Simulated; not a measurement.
## V_Na (site 2) (0) in a 60-atom cell of Na3BrO (Pm-3m)

Wanted: the geometry of V_Na (site 2) at charge 0 in Na3BrO (Pm-3m), and the states that it brings. We take a cell of 60 host atoms with 1 Na taken out.

Main program and level: unnamed code; plane-wave PAW DFT, PBEsol and r2SCAN; relaxation and single points of a defect supercell.

**1. The starting structure**

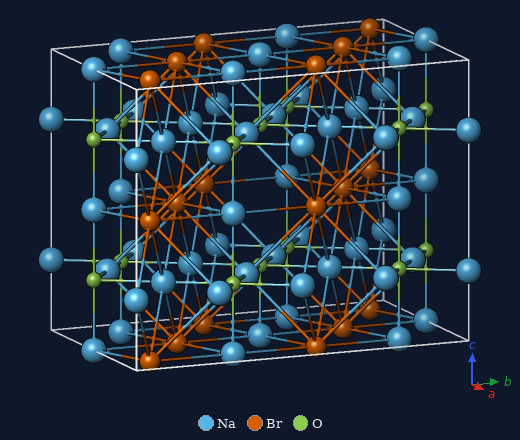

The cell as given, slightly off an axis (sodium blue, bromine orange, oxygen green). Some periodic images of atoms are drawn too.

The cell holds 59 atoms: 35 Na, 12 Br and 12 O. Its edges and angles: a = 10.156 Å, b = 12.847 Å, c = 9.084 Å, α = 90.0°, β = 90.0°, γ = 108.4°. It derives from Na3BrO (space group Pm-3m). Nearest the centre at fractional (0.667, 0.417, 0.500): O15 at 2.27 Å, O29 at 2.27 Å, Na18 at 3.21 Å, Na3 at 3.21 Å, Br54 at 3.21 Å, Br26 at 3.21 Å, Na35 at 3.21 Å, Na50 at 3.21 Å.

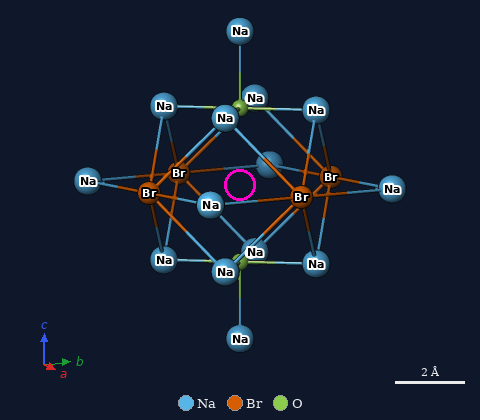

The atoms within 5 Å of the centre. A ring marks the centre wherever it is empty.

Coordinates:

```xyz
59
Lattice="9.0841 4.5420 0.0000 -9.0841 9.0841 0.0000 0.0000 0.0000 9.0841" Properties=species:S:1:pos:R:3 pbc="T T T"
Na    0.0000    2.2710    2.2710
Na    4.5420    2.2710    2.2710
Na    4.5420    6.8130    2.2710
Na   -2.2710    4.5420    2.2710
Na    2.2710    4.5420    2.2710
Na    6.8130    4.5420    2.2710
Na   -2.2710    2.2710    0.0000
Na    2.2710    2.2710    0.0000
Na    2.2710    6.8130    0.0000
Br    0.0000    0.0000    0.0000
Br    0.0000    4.5420    0.0000
Br    4.5420    4.5420    0.0000
O    -2.2710    2.2710    2.2710
O     2.2710    2.2710    2.2710
O     2.2710    6.8130    2.2710
Na    0.0000    2.2710    6.8130
Na    4.5420    2.2710    6.8130
Na    4.5420    6.8130    6.8130
Na   -2.2710    4.5420    6.8130
Na    2.2710    4.5420    6.8130
Na    6.8130    4.5420    6.8130
Na   -2.2710    2.2710    4.5420
Na    2.2710    2.2710    4.5420
Br    0.0000    0.0000    4.5420
Br    0.0000    4.5420    4.5420
Br    4.5420    4.5420    4.5420
O    -2.2710    2.2710    6.8130
O     2.2710    2.2710    6.8130
O     2.2710    6.8130    6.8130
Na   -4.5420    6.8130    2.2710
Na    0.0000    6.8130    2.2710
Na    0.0000   11.3551    2.2710
Na   -6.8130    9.0841    2.2710
Na   -2.2710    9.0841    2.2710
Na    2.2710    9.0841    2.2710
Na   -6.8130    6.8130    0.0000
Na   -2.2710    6.8130    0.0000
Na   -2.2710   11.3551    0.0000
Br   -4.5420    4.5420    0.0000
Br   -4.5420    9.0841    0.0000
Br    0.0000    9.0841    0.0000
O    -6.8130    6.8130    2.2710
O    -2.2710    6.8130    2.2710
O    -2.2710   11.3551    2.2710
Na   -4.5420    6.8130    6.8130
Na    0.0000    6.8130    6.8130
Na    0.0000   11.3551    6.8130
Na   -6.8130    9.0841    6.8130
Na   -2.2710    9.0841    6.8130
Na    2.2710    9.0841    6.8130
Na   -6.8130    6.8130    4.5420
Na   -2.2710    6.8130    4.5420
Na   -2.2710   11.3551    4.5420
Br   -4.5420    4.5420    4.5420
Br   -4.5420    9.0841    4.5420
Br    0.0000    9.0841    4.5420
O    -6.8130    6.8130    6.8130
O    -2.2710    6.8130    6.8130
O    -2.2710   11.3551    6.8130
```

The host's dielectric constants go in as inputs: 3.26 for the electrons alone, 9.40 with the ions, from a response run on this crystal (DFPT, PBEsol) at that run's own cell.

The cell's shortest repeat is 9.1 Å.

The total moment is held at 1 μB.

**2. Geometry, PBEsol**

Random displacements of about 0.05 Å break the site symmetry at the start, so that the relaxation can reach a distorted minimum if there is one. Forces are taken at one point at (¼, ¼, ¼). The electron count is odd, so at least one spin is unpaired; this run locks the moment at 1 μB.

File q0_M1.relax/input.yaml:

```yaml
crystal:
  lattice:
    - [9.08406599, 4.54203299, 0.0]
    - [-4.54203299, 4.54203299, 0.0]
    - [0.0, 0.0, 4.54203299]
  atoms:
    - { symbol: Na, position: [0.16666667, 0.33333333, 0.5] }
    - { symbol: Na, position: [0.5, 0.0, 0.5] }
    - { symbol: Na, position: [0.83333333, 0.66666667, 0.5] }
    - { symbol: Na, position: [0.16666667, 0.83333333, 0.5] }
    - { symbol: Na, position: [0.5, 0.5, 0.5] }
    - { symbol: Na, position: [0.83333333, 0.16666667, 0.5] }
    - { symbol: Na, position: [0.0, 0.5, 0.0] }
    - { symbol: Na, position: [0.33333333, 0.16666667, 0.0] }
    - { symbol: Na, position: [0.66666667, 0.83333333, 0.0] }
    - { symbol: Br, position: [0.0, 0.0, 0.0] }
    - { symbol: Br, position: [0.33333333, 0.66666667, 0.0] }
    - { symbol: Br, position: [0.66666667, 0.33333333, 0.0] }
    - { symbol: O, position: [0.0, 0.5, 0.5] }
    - { symbol: O, position: [0.33333333, 0.16666667, 0.5] }
    - { symbol: O, position: [0.66666667, 0.83333333, 0.5] }
  supercell: [1, 2, 2]
  defects: [{ vacancy: 23 }]
basis:
  ecutwfc: 420
  xc_grid: 2
hamiltonian:
  xc: pbesol
kpoints:
  mp_grid: { grid: [1, 1, 1], shift: [0.25, 0.25, 0.25] }
magnetization:
  spin_polarized: true
  initial_magnetization: 1
  spin_locking: { lock_magnetization: hard }
scf:
  occupations: { method: fixed }
  max_iter: 60
output:
  forces: true
  charged_corrections: { epsilon: 3.26, static_epsilon: 9.4 }
relax:
  f_tol: 0.02
  max_steps: 80
  random_displacement: { amplitude: 0.05, seed: 6020 }
checkpoint:
  write: "../q0_M1.relax.run"
  compress: false
  write_wavefunctions: true
  write_every: 100000
```

On the command line:

```bash
$ dft run input.yaml --threads 4 --pin off --max-ram 7536MiB --backend cpu --events-out ev --progress --plain --runs-dir out
```

Numbers of over 12 decimals in the logs are rounded to 6 here.

The program printed:

```text
[... repeated set-up lines and file paths are left out, and long positions are rounded to six places ...]
Engine: dft, x86_64-unknown-linux-gnu
Pseudopotentials: kind: paw
Pseudopotential: Na, paw, valence charge 9, recommended cutoff 420 eV (normal), Na.paw
Pseudopotential: Br, paw, valence charge 7, recommended cutoff 420 eV (normal), Br.paw
Pseudopotential: O, paw, valence charge 6, recommended cutoff 420 eV (normal), O.paw
Functional definition: PBEsol
  exchange = pbesol_x
  correlation = pbesol_c
Crystal: 59 atoms, lattice volume = 1124.429 Å³
Basis set: ecut = 420 eV, 22007 PW (Γ), exchange–correlation on 144×180×128 points (8 copies of the dense FFT grid, shifted against one another)
Bands: 295, of which v1, the nominal top of the filled ones, is band 236 counted from 1 (235 counted from 0)
Symmetry: 1 space group operations
k-points: 1
Non-local potential: Na, projectors of the file, l = 0: 3, l = 1: 2, l = 2: 1
Non-local potential: Br, projectors of the file, l = 0: 2, l = 1: 2, l = 2: 2
Non-local potential: O, projectors of the file, l = 0: 2, l = 1: 2, l = 2: 1
PAW form: soft (Blöchl's): semilocal exchange-correlation on the pseudo side does not see the compensation charge
PAW frozen core: Na, regenerated for the run's functional, and the local potential with it (the file was generated under x = pbe(κ = 0.804, μ = 0.219515), c = pbe(β = 0.066725))
PAW frozen core: Br, regenerated for the run's functional, and the local potential with it (the file was generated under x = pbe(κ = 0.804, μ = 0.219515), c = pbe(β = 0.066725))
PAW frozen core: O, regenerated for the run's functional, and the local potential with it (the file was generated under x = pbe(κ = 0.804, μ = 0.219515), c = pbe(β = 0.066725))
PAW one-centre angular grid: Na, 110 points (default); XC on 64 Gauss nodes
PAW one-centre angular grid: Br, 110 points (default); XC on 64 Gauss nodes
PAW one-centre angular grid: O, 110 points (default); XC on 64 Gauss nodes
Initial density: superposition of atomic densities (chi_scale 0.1, normalization cell, long waves kept (reshape's long-wave potential 0.24 eV rms))
Starting moments: Σ|m| = 1 μB on 59 of 59 sites
Initial wavefunctions: pseudopotential atomic-orbital guess
Functional: x = pbesol(κ = 0.804, μ = 0.123457), c = pbesol(β = 0.046)
SCF iter   1: F=—  HF=-91302.159279 eV  |F-HF|=—  |Δ(HF+E_count)|=         —  Δρ=4.08e-2 (↑3.50e-2 ↓4.08e-2)  dr2=7.27e1  dr2_m=5.92e-1  M=1.000 μB ∫|m|=1.058 μB  β_m=0.30  ethr=3.10e-3  ⟨swp⟩=5.0  Hψ=1964  notcnv=0  defer=112
preconditioner: auto → Resta (q_TF=auto, 2.360 Å⁻¹)  ε∞=3.5  [insulator: Δε(μ)=0.279 eV  Ē_g=8.989 eV  n_scr=252 (ndim 8)  ℏωp=14.3 eV  f_vac=0.004  ε∞_Penn≈3.5]
spin=Collinear: Resta preconditioning applied to the charge; magnetization (m = ρ↑ − ρ↓) channel mixes plain (no charge-response kernel on spin).
SCF iter   2: F=—  HF=-91285.151118 eV  |F-HF|=—  |Δ(HF+E_count)|=    1.70e1  Δρ=2.83e-2 (↑2.06e-2 ↓2.83e-2)  dr2=3.42e1  dr2_m=7.67e-1  M=1.000 μB ∫|m|=1.084 μB  β_m=0.46  ethr=3.10e-3  ⟨swp⟩=2.0  Hψ=964  notcnv=0  defer=112
SCF iter   3: F=—  HF=-91278.527837 eV  |F-HF|=—  |Δ(HF+E_count)|=    6.62e0  Δρ=2.85e-2 (↑1.45e-2 ↓2.85e-2)  dr2=2.64e1  dr2_m=7.89e-1  M=1.000 μB ∫|m|=1.108 μB  β_m=0.42  ethr=3.10e-3  ⟨swp⟩=4.0  Hψ=1281  notcnv=0  defer=115
SCF iter   4: F=—  HF=-91273.448541 eV  |F-HF|=—  |Δ(HF+E_count)|=    5.08e0  Δρ=1.82e-2 (↑5.16e-3 ↓1.82e-2)  dr2=6.97e0  dr2_m=7.64e-1  M=1.000 μB ∫|m|=1.131 μB  β_m=0.67  ethr=3.10e-3  ⟨swp⟩=2.5  Hψ=827  notcnv=0  defer=114
SCF iter   5: F=—  HF=-91272.621394 eV  |F-HF|=—  |Δ(HF+E_count)|=   8.27e-1  Δρ=1.65e-2 (↑3.00e-3 ↓1.65e-2)  dr2=4.74e0  dr2_m=6.62e-1  M=1.000 μB ∫|m|=1.178 μB  β_m=0.62  ethr=1.48e-3  ⟨swp⟩=2.0  Hψ=802  notcnv=0  defer=115
SCF iter   6: F=—  HF=-91272.831636 eV  |F-HF|=—  |Δ(HF+E_count)|=   2.10e-1  Δρ=1.73e-2 (↑2.91e-3 ↓1.73e-2)  dr2=6.78e0  dr2_m=6.40e-1  M=1.000 μB ∫|m|=1.262 μB  β_m=0.43  ethr=1.01e-3  ⟨swp⟩=2.0  Hψ=825  notcnv=0  defer=115
SCF iter   7: F=—  HF=-91272.423672 eV  |F-HF|=—  |Δ(HF+E_count)|=   4.08e-1  Δρ=1.22e-2 (↑1.52e-3 ↓1.22e-2)  dr2=2.99e0  dr2_m=3.58e-1  M=1.000 μB ∫|m|=1.203 μB  β_m=0.52  ethr=1.01e-3  ⟨swp⟩=2.0  Hψ=597  notcnv=0  defer=114
SCF iter   8: F=—  HF=-91272.399541 eV  |F-HF|=—  |Δ(HF+E_count)|=   2.41e-2  Δρ=7.14e-3 (↑1.42e-3 ↓7.14e-3)  dr2=9.04e-1  dr2_m=1.22e-1  M=1.000 μB ∫|m|=1.130 μB  β_m=0.50  ethr=6.34e-4  ⟨swp⟩=2.0  Hψ=594  notcnv=0  defer=114
SCF iter   9: F=—  HF=-91272.378820 eV  |F-HF|=—  |Δ(HF+E_count)|=   2.07e-2  Δρ=2.77e-3 (↑4.76e-4 ↓2.77e-3)  dr2=1.45e-1  dr2_m=1.79e-2  M=1.000 μB ∫|m|=1.128 μB  β_m=0.55  ethr=1.92e-4  ⟨swp⟩=1.5  Hψ=581  notcnv=0  defer=115
SCF iter  10: F=—  HF=-91272.379226 eV  |F-HF|=—  |Δ(HF+E_count)|=   4.06e-4  Δρ=2.13e-3 (↑2.34e-4 ↓2.13e-3)  dr2=8.50e-2  dr2_m=1.13e-2  M=1.000 μB ∫|m|=1.127 μB  β_m=0.75  ethr=3.08e-5  ⟨swp⟩=2.0  Hψ=520  notcnv=0  defer=115
SCF iter  11: F=—  HF=-91272.378226 eV  |F-HF|=—  |Δ(HF+E_count)|=   1.00e-3  Δρ=1.31e-3 (↑2.97e-4 ↓1.31e-3)  dr2=3.12e-2  dr2_m=4.14e-3  M=1.000 μB ∫|m|=1.126 μB  β_m=0.62  ethr=1.81e-5  ⟨swp⟩=2.0  Hψ=530  notcnv=0  defer=115
SCF iter  12: F=—  HF=-91272.377039 eV  |F-HF|=—  |Δ(HF+E_count)|=   1.19e-3  Δρ=3.72e-4 (↑1.07e-4 ↓3.72e-4)  dr2=2.41e-3  dr2_m=3.00e-4  M=1.000 μB ∫|m|=1.126 μB  β_m=0.60  ethr=6.62e-6  ⟨swp⟩=2.0  Hψ=554  notcnv=0  defer=115
SCF iter  13: F=—  HF=-91272.377867 eV  |F-HF|=—  |Δ(HF+E_count)|=   8.28e-4  Δρ=5.27e-4 (↑1.04e-4 ↓5.27e-4)  dr2=5.21e-3  dr2_m=6.40e-4  M=1.000 μB ∫|m|=1.126 μB  β_m=0.60  ethr=5.13e-7  ⟨swp⟩=2.0  Hψ=785  notcnv=0  defer=112
SCF iter  14: F=—  HF=-91272.377962 eV  |F-HF|=—  |Δ(HF+E_count)|=   9.47e-5  Δρ=7.63e-4 (↑8.94e-5 ↓7.63e-4)  dr2=1.03e-2  dr2_m=1.41e-3  M=1.000 μB ∫|m|=1.127 μB  β_m=0.43  ethr=5.13e-7  ⟨swp⟩=2.0  Hψ=648  notcnv=0  defer=112
SCF iter  15: F=—  HF=-91272.377751 eV  |F-HF|=—  |Δ(HF+E_count)|=   2.11e-4  Δρ=2.59e-4 (↑5.42e-5 ↓2.59e-4)  dr2=1.36e-3  dr2_m=1.53e-4  M=1.000 μB ∫|m|=1.127 μB  β_m=0.40  ethr=5.13e-7  ⟨swp⟩=2.0  Hψ=489  notcnv=0  defer=112
SCF iter  16: F=—  HF=-91272.377697 eV  |F-HF|=—  |Δ(HF+E_count)|=   5.44e-5  Δρ=1.93e-4 (↑2.88e-5 ↓1.93e-4)  dr2=6.83e-4  dr2_m=8.94e-5  M=1.000 μB ∫|m|=1.127 μB  β_m=0.32  ethr=2.89e-7  ⟨swp⟩=2.0  Hψ=551  notcnv=0  defer=112
SCF iter  17: F=—  HF=-91272.377681 eV  |F-HF|=—  |Δ(HF+E_count)|=   1.58e-5  Δρ=1.03e-4 (↑1.24e-5 ↓1.03e-4)  dr2=1.97e-4  dr2_m=2.67e-5  M=1.000 μB ∫|m|=1.127 μB  β_m=0.32  ethr=1.45e-7  ⟨swp⟩=1.0  Hψ=480  notcnv=0  defer=112
[...]
SCF iter   9: F=—  HF=-91272.930779 eV  |F-HF|=—  |Δ(HF+E_count)|=   3.35e-5  Δρ=1.31e-4 (↑2.92e-5 ↓1.31e-4)  dr2=4.26e-4  dr2_m=3.91e-5  M=1.000 μB ∫|m|=1.126 μB  β_m=0.34  ethr=6.38e-7  ⟨swp⟩=1.5  Hψ=481  notcnv=0  defer=110
SCF iter  10: F=—  HF=-91272.930783 eV  |F-HF|=—  |Δ(HF+E_count)|=   3.51e-6  Δρ=6.79e-5 (↑1.60e-5 ↓6.79e-5)  dr2=8.70e-5  dr2_m=1.22e-5  M=1.000 μB ∫|m|=1.127 μB  β_m=0.32  ethr=9.05e-8  ⟨swp⟩=1.0  Hψ=480  notcnv=0  defer=110
SCF iter  11: F=—  HF=-91272.931531 eV  |F-HF|=—  |Δ(HF+E_count)|=   7.48e-4  Δρ=8.53e-5 (↑9.17e-6 ↓8.53e-5)  dr2=1.45e-4  dr2_m=1.90e-5  M=1.000 μB ∫|m|=1.127 μB  β_m=0.27  ethr=1.85e-8  ⟨swp⟩=1.5  Hψ=591  notcnv=0  defer=110
SCF iter  12: F=—  HF=-91272.931528 eV  |F-HF|=—  |Δ(HF+E_count)|=   2.47e-6  Δρ=1.98e-5 (↑4.40e-6 ↓1.98e-5)  dr2=7.56e-6  dr2_m=1.10e-6  M=1.000 μB ∫|m|=1.127 μB  β_m=0.30  ethr=1.85e-8  ⟨swp⟩=1.5  Hψ=481  notcnv=0  defer=110
SCF iter  13: F=—  HF=-91272.931529 eV  |F-HF|=—  |Δ(HF+E_count)|=   4.64e-7  Δρ=2.74e-5 (↑3.65e-6 ↓2.74e-5)  dr2=1.44e-5  dr2_m=1.70e-6  M=1.000 μB ∫|m|=1.127 μB  β_m=0.30  ethr=1.61e-9  ⟨swp⟩=2.0  Hψ=588  notcnv=0  defer=110
SCF iter  14: F=—  HF=-91272.931529 eV  |F-HF|=—  |Δ(HF+E_count)|=   2.09e-7  Δρ=1.57e-5 (↑2.04e-6 ↓1.57e-5)  dr2=4.42e-6  dr2_m=6.01e-7  M=1.000 μB ∫|m|=1.127 μB  β_m=0.23  ethr=1.61e-9  ⟨swp⟩=2.0  Hψ=496  notcnv=0  defer=110
SCF iter  15: F=—  HF=-91272.931529 eV  |F-HF|=—  |Δ(HF+E_count)|=   5.16e-8  Δρ=6.08e-6 (↑1.21e-6 ↓6.08e-6)  dr2=7.10e-7  dr2_m=8.91e-8  M=1.000 μB ∫|m|=1.127 μB  β_m=0.26  ethr=9.39e-10  ⟨swp⟩=1.0  Hψ=480  notcnv=0  defer=110
iter 16 did not close the SCF: its close was put off for a magnetic moment that had not settled (scf_convergence_deferred on its scf_iter line)
SCF iter  16: F=-91272.931529 eV  HF=-91272.931529 eV  |F-HF|=5.35e-8  |Δ(HF+E_count)|=   1.66e-8  Δρ=2.09e-6 (↑6.62e-7 ↓2.09e-6)  dr2=8.68e-8  dr2_m=1.08e-8  M=1.000 μB ∫|m|=1.127 μB  β_m=0.24  ethr=2.12e-11  ⟨swp⟩=2.0  Hψ=1246  notcnv=0
iter 17 did not close the SCF: its close was put off for a magnetic moment that had not settled (scf_convergence_deferred on its scf_iter line)
SCF iter  17: F=-91272.931529 eV  HF=-91272.931529 eV  |F-HF|=3.70e-9  |Δ(HF+E_count)|=   6.34e-9  Δρ=6.39e-7 (↑4.19e-7 ↓6.39e-7)  dr2=6.12e-9  dr2_m=1.39e-9  M=1.000 μB ∫|m|=1.127 μB  β_m=0.36  ethr=1.84e-11  ⟨swp⟩=1.0  Hψ=1080  notcnv=0
iter 18 did not close the SCF: its close was put off for a magnetic moment that had not settled (scf_convergence_deferred on its scf_iter line)
SCF iter  18: F=-91272.931529 eV  HF=-91272.931529 eV  |F-HF|=4.14e-8  |Δ(HF+E_count)|=   5.92e-9  Δρ=1.50e-6 (↑2.97e-7 ↓1.50e-6)  dr2=5.02e-8  dr2_m=5.06e-9  M=1.000 μB ∫|m|=1.127 μB  β_m=0.36  ethr=1.30e-12  ⟨swp⟩=1.0  Hψ=1257  notcnv=0
iter 19 did not close the SCF: its close was put off for a magnetic moment that had not settled (scf_convergence_deferred on its scf_iter line)
SCF iter  19: F=-91272.931529 eV  HF=-91272.931529 eV  |F-HF|=5.66e-9  |Δ(HF+E_count)|=  3.49e-10  Δρ=6.34e-7 (↑1.53e-7 ↓6.34e-7)  dr2=7.37e-9  dr2_m=1.11e-9  M=1.000 μB ∫|m|=1.127 μB  β_m=0.38  ethr=1.30e-12  ⟨swp⟩=1.0  Hψ=1256  notcnv=0
SCF iter  20: F=-91272.931529 eV  HF=-91272.931529 eV  |F-HF|=2.05e-9  |Δ(HF+E_count)|=  1.31e-10  Δρ=3.72e-7 (↑7.92e-8 ↓3.72e-7)  dr2=2.66e-9  dr2_m=3.57e-10  M=1.000 μB ∫|m|=1.127 μB  ethr=1.30e-12  ⟨swp⟩=1.0  Hψ=1078  notcnv=0
SCF 4 converged in 20 iterations: F = -91272.931529 eV  dr2 = 2.66e-9
relax step   4: F+E_penalty+E_count = -91272.93152872 eV  Δ(F+E_penalty+E_count) = -6.931e-3 eV  max|allowed force component| = 8.109e-3 eV/Å  Δτ_max = 0.0331 Å  (20 SCF iters, accepted)
NSCF: frozen V_eff on 1 k-points
the band table was solved once a step of the walk had ended and its energy, with any forces and stress, was formed, with the checks that follow a solve (2506 applications of the Hamiltonian). They found nothing against the state; [...]
SCF converged after 20 iterations
Stability checked in part: among states of this total moment the steps that led to this state did not find it unstable. No probe was made; neither looks for a lower state of another moment (fixed_total_moment; see scf.lower_state_search)
Magnetization: 1.0000 μB (236.0000 up, 235.0000 down)
Absolute magnetization: 1.1276 μB (∫|ρ↑−ρ↓|, with the PAW one-centre terms)
Spin contamination: 0.0045 ħ² per cell (⟨S²⟩ above its minimum at these occupations)
Per-site moments (μB) at R_I (Å): [(-0.000145817, 0.938730), (-0.000137934, 0.937615), (-0.000608077, 0.932458), [... 56 left out ...]
Free energy (F): -91272.931529 eV
Harris-Foulkes:  -91272.931529 eV  (|F-HF|=2.05e-9)
Internal energy: -91272.931529 eV  (E = F + TS)
E sigma→0 (E₀):  -91272.931529 eV
Fermi energy:    3.279175 (↑ 3.256834, ↓ 3.279175) eV
--- Per-component energies (eV) ---
  E_band       = -7466.896588
  E_kinetic    = 7938.863832
  E_local      = -53159.820356  (includes V_loc(G=0)·N_el)
  E_nonlocal   = 5489.749863
  E_hartree    = 19159.129662
  E_xc         = -5379.467729
  E_vxc        = -4136.097050  (∫ρ·V_xc dr)
  E_paw        = -37123.666325  (= ΣΔE_a)
  E_vpaw       = -1917.880739  (= ΣTr[D̂ρ^β])
  E_aug_tail   = 0.028144  (compensation charges beyond the density's cutoff)
  E_ewald      = -28201.193600
  E_core_change = 3.444981  (= ΣΔE_core)
  E_smearing   = -0.000000  (= −TS)
  E_closure    = -0.000000  (closes the sum)
  Σ components = -91272.931529   (vs F -91272.931529, Δ=0.00e0)
--- Forces (eV/Å), atoms counted from 1 ---
  atom   1  Na    -0.00306409    -0.00103520    -0.00299561
  atom   2  Na     0.00231864    -0.00082263    -0.00140380
  atom   3  Na     0.00148296     0.00004269     0.00235573
  [... 1 atom left out ...]
  atom   5  Na     0.00032342     0.00053283     0.00360909
  [... 9 atoms left out ...]
  atom  15  O     -0.00130360    -0.00053155     0.00590860
  [... 2 atoms left out ...]
  atom  18  Na    -0.00004705     0.00028398    -0.00160808
  [... 1 atom left out ...]
  atom  20  Na     0.00027617     0.00084481    -0.00392245
  [... 5 atoms left out ...]
  atom  26  Br     0.00012148    -0.00377338     0.00020441
  [... 2 atoms left out ...]
  atom  29  O      0.00070503     0.00053279    -0.00800523
  [... 5 atoms left out ...]
  atom  35  Na    -0.00066299    -0.00237742     0.00337692
  [... 14 atoms left out ...]
  atom  50  Na    -0.00017317    -0.00320150    -0.00355917
  [... 3 atoms left out ...]
  atom  54  Br     0.00023074    -0.00260904    -0.00125347
  [... 5 atoms left out ...]
  max |Σ_I F_I| component: 4.18e-5 eV/Å
--- Band table (eV) ---
  k-point 0 ↑: bands = ["-46.6072", "-46.6066", "-46.5916", "-46.5912", [... 287 left out ...] "11.0498", "11.1370", "11.1738", "11.1773"]
  k-point 0 ↓: bands = ["-46.6074", "-46.6068", "-46.5922", "-46.5917", [... 287 left out ...] "11.0539", "11.1381", "11.1772", "11.1859"]
--- Relaxed structure (4 steps of the walk, 4 accepted, 0 SCFs on fresh bases) ---
  F+E_penalty+E_count = -91272.93152872 eV   max|allowed force component| = 8.109e-3 eV/Å
  atoms:
    - { symbol: Na, position: [0.166821, 0.167616, 0.243901] }
    - { symbol: Na, position: [0.500478, 0.000611, 0.250024] }
    - { symbol: Na, position: [0.831788, 0.334555, 0.268577] }
    [... 1 atom left out ...]
    - { symbol: Na, position: [0.501986, 0.251877, 0.268662] }
    [... 9 atoms left out ...]
    - { symbol: O, position: [0.667060, 0.416699, 0.237314] }
    [... 2 atoms left out ...]
    - { symbol: Na, position: [0.831392, 0.334250, 0.730364] }
    [... 1 atom left out ...]
    - { symbol: Na, position: [0.501915, 0.251783, 0.729977] }
    [... 5 atoms left out ...]
    - { symbol: Br, position: [0.666999, 0.161321, 0.499369] }
    [... 2 atoms left out ...]
    - { symbol: O, position: [0.667023, 0.416585, 0.762276] }
    [... 5 atoms left out ...]
    - { symbol: Na, position: [0.832122, 0.581508, 0.269759] }
    [... 14 atoms left out ...]
    - { symbol: Na, position: [0.832061, 0.581442, 0.730802] }
    [... 3 atoms left out ...]
    - { symbol: Br, position: [0.007579, 0.502293, 0.499860] }
    [... 5 atoms left out ...]
```

Wall time 2.4 min (4 threads of Intel Xeon 6975P-C (Granite Rapids), shared host); peak memory 3.5 GiB.

(Part 1 of 2 ends here.)

[Logs are printed without paths, hosts, clocks, repeated set-up lines and the standing remarks that a program may print on its own settings, such as how far it seeks lower states.]

[Hosts, paths, dates, database ids (printed as entryN), source tags and the programs' standing remarks are cut or masked in the printed files.]

[A defect's name tells the site on which it was built; relaxed atoms can leave that site.]

[For some hosts the program warned that the k-mesh of the response run may be too coarse for force constants and the static dielectric constant; such warnings are not shown here.]
